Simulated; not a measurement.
# Structure of LiAlSi₂O₆

LiAlSi₂O₆ in the orthorhombic space group C222, with a = 5.265 Å, b = 9.101 Å and c = 5.484 Å. This is the relaxed structure, by PBEsol.

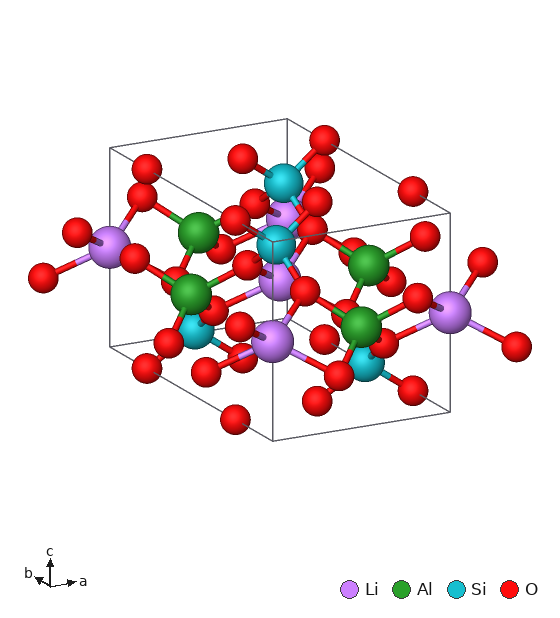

The frame is the conventional cell. Atoms beyond the cell are drawn where they complete the neighbours of those inside.

## Read from the plot

1. How many O atoms surround each Li, and how far away?
2. How many O atoms surround each Al, and how far away?
3. By how many O atoms is Si surrounded, and in which shape?

## Answers

1. Four O, 1.96 Å away.
2. Four O, 1.75 Å away.
3. Four O, at the corners of a tetrahedron, 1.62 Å away.

Whether LiAlSi₂O₆ takes this structure at room conditions isn't tested here.

Run time: 58 s on 1 thread of Intel Xeon 6975P-C (Granite Rapids), shared host (cell relaxation, PBEsol, LiAlSi2O6, 10 atoms, k-mesh 6×6×5, cutoff 420 eV).
